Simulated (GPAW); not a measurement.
# NaF: how losses change with momentum transfer

Villiaumite (NaF), cubic, space group Fm3̄m (No. 225), with a = 4.640 Å. GPAW computed the loss function with LDA in the random-phase approximation, with local fields, on 16 × 16 × 16 k-points and with Lorentzian lines of 0.20 eV full width. Each curve belongs to one momentum that the fast electron hands over, and is widened by a Gaussian of 0.8 eV, much as a spectrometer would do.

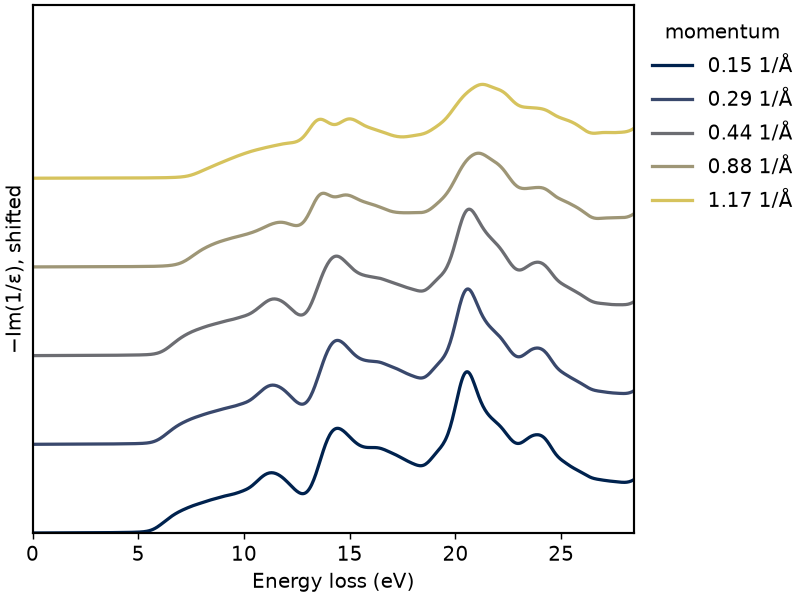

| momentum (1/Å) | highest point (eV) | its height |
| --- | --- | --- |
| 0.15 | 20.6 | 0.79 |
| 0.29 | 20.6 | 0.76 |
| 0.44 | 20.7 | 0.72 |
| 0.88 | 21.1 | 0.56 |
| 1.17 | 21.3 | 0.46 |

The highest point moves up with momentum, from 20.6 to 21.3 eV. Its height falls with each step. The momentum points along a body diagonal of the cube.

LDA's too small a gap and the missing excitons shift and reshape the losses near the onset.

Wall times in the study that this comes from, which may hold more runs than are used here (GPAW, LDA, NaF, 2 atoms, cutoff 400 eV), all on 1 thread of Arm Neoverse V2, shared host:

| run | k-mesh | local-field cutoff | wall time |
| --- | --- | --- | --- |
| SCF | 8×8×8 | – | 3.1 s |
| states at fixed density | 16×16×16 | – | 21 s |
| loss spectrum | 16×16×16 | 50 eV | 31 s |

Each time is that of one step. Some steps read the files of earlier runs, which need not all be listed here.
